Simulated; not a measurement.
# How PbTe expands on heating

PbTe, cubic, space group Fm3̄m (No. 225), a = 6.470 Å. Computed with PBE+D3(BJ) phonons from the program in the quasi-harmonic approximation.

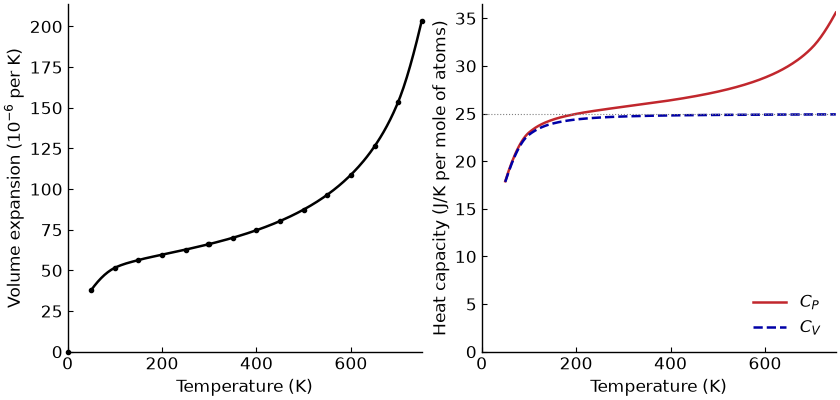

At 300 K the volume grows by 66.2 × 10⁻⁶ per kelvin, which is 22.1 × 10⁻⁶ for a length. At 750 K the heat capacity at constant pressure exceeds that at constant volume by 10.7 J/K per mole of atoms. These are quasi-harmonic values: phonons at several volumes, no other anharmonic effects.

The lowest polar modes of PbTe at the zone centre depend strongly on volume, functional and k-points, so their values here are no measure of the real ones.

Measured cost: 33 min on 4 threads of Arm Neoverse V1, shared host (DFPT phonons and thermal expansion, PBE+D3(BJ), TePb, 2 atoms, k-mesh 8×8×8, cutoff 487.2 eV, q-mesh 4×4×4).
